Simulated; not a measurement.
# CuCl: vibrational heat capacity

Nantokite (CuCl, space group F4̄3m, No. 216), with a = 5.423 Å. The phonons behind the curve were computed with PBE from force constants that density-functional perturbation theory gave on 4 × 4 × 4 wavevectors (a plane-wave cutoff of 420 eV and 12 × 12 × 12 k-points), at the computed lattice constants.

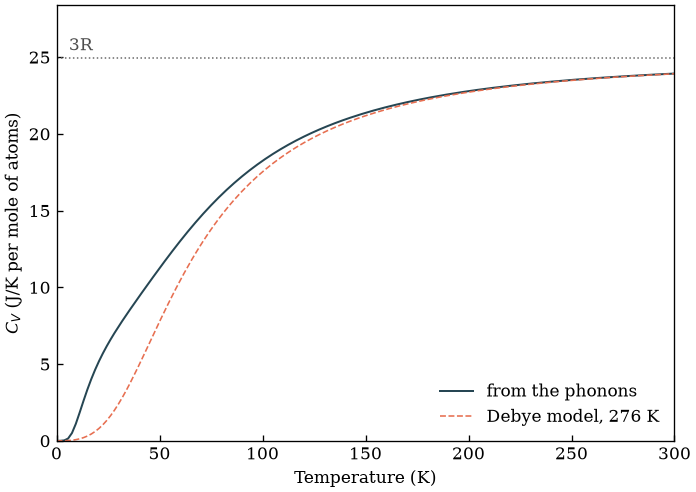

At 300 K the heat capacity is 23.9 J/K per mole of atoms, 96 % of the classical 3R = 24.9. Half of 3R is reached at 57 K and 90 % at 184 K. The highest phonon frequency is 240 cm⁻¹, which corresponds to 346 K: far below that temperature the stiffest modes are hardly excited. The dashed line is a Debye model with 276 K, taken from the second moment of the spectrum. It departs most near 30 K, where it is 5.0 J/K lower than the sum over the computed modes. The calculation is harmonic and at constant volume, so a measured heat capacity at constant pressure lies somewhat higher at high temperature.

Run time: 3.3 min on 4 threads of Arm Neoverse V2, shared host (DFPT phonons, PBE, CuCl, 2 atoms, k-mesh 12×12×12, cutoff 420 eV, q-mesh 4×4×4).
